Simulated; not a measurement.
System: NiI2, space group R-3m.

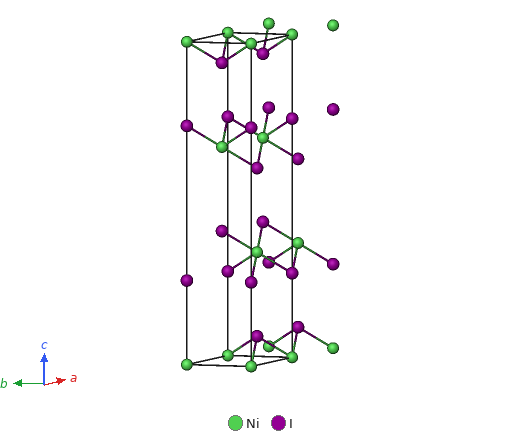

The structure (nickel green, iodine purple). Bonds to atoms that aren't drawn are left out. 2×1×1 conventional cells are drawn. Some periodic images of atoms are drawn too.

```cif
data_structure
_symmetry_space_group_name_H-M 'P 1'
_symmetry_Int_Tables_number 1
_cell_length_a 6.9814
_cell_length_b 6.9814
_cell_length_c 6.9814
_cell_angle_alpha 32.678
_cell_angle_beta 32.678
_cell_angle_gamma 32.678
_cell_volume 88.23
loop_
_atom_site_label
_atom_site_type_symbol
_atom_site_fract_x
_atom_site_fract_y
_atom_site_fract_z
_atom_site_occupancy
Ni1 Ni 0.00000 0.00000 0.00000 1
I2 I 0.26046 0.26046 0.26046 1
I3 I 0.73954 0.73954 0.73954 1
```

Method: PBEsol with U = 6 eV on Ni d; plane-wave spin-polarised DFT, collinear, default PAW files, self-consistent single point. Settings: cutoff 420 eV, 8×8×8 k-mesh, Fermi-Dirac occupations, smearing width 0.05 eV, initial order ferro +, supercell matrix ([1, 0, 0], [0, 1, 0], [0, 0, 1]), start orbitals atoms, starting moments 2 0 0 μB. The run is spin-polarised. Functional: PBEsol with U = 6 eV on Ni d. The cell is a database entry; whether it is the phase that this substance takes at low temperature was not checked, so the results belong to this structure alone.

**Question.** Give the site moment at this level of theory.

The site moments add up to 1.77 μB, near the cell's 2.00 μB; the rest lies between the atoms. Symmetry leaves 2 kinds of site among the 3 atoms, and equivalent atoms carry values of equal size. Of the site moment by atom, the largest in size is 1.43 μB, on Ni1.

Site moment by atom:

```csv
atom,site moment (μB)
Ni1,1.43
I2,0.17
I3,0.17
```

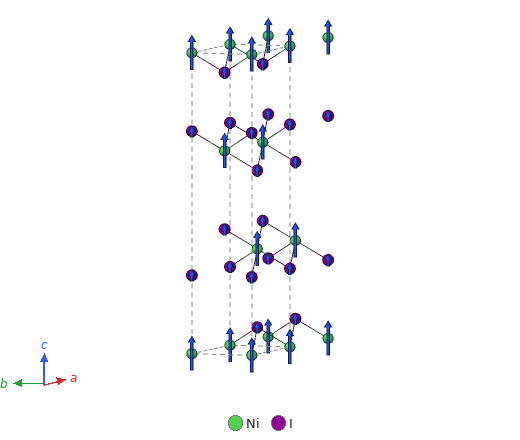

Site moment as arrows, the longest 1.43 μB. Up and down stand for the sign. Arrows give size and sign along the axis of quantisation, drawn up and down the page. Each arrow also spans its atom, so small moments look longer than they are.

The run (SCF, PBEsol+U, spin-polarised, NiI2, 3 atoms, k-mesh 8×8×8, cutoff 420 eV) took 6.7 s on 4 threads of Intel Xeon 6975P-C (Granite Rapids), shared host.

[Logs and program files are shortened in this print: banners, set-up blocks, solver, clock and traceback lines can be left out without a mark of their own.]

[Logs are printed without paths, hosts, clocks, repeated set-up lines and the standing remarks that a program may print on its own settings, such as how far it seeks lower states.]

[Hosts, paths, dates, database ids (printed as entryN), source tags and the programs' standing remarks are cut or masked in the printed files.]

[Where a cell is said to come from a database of computed structures, the database is the Materials Project.]
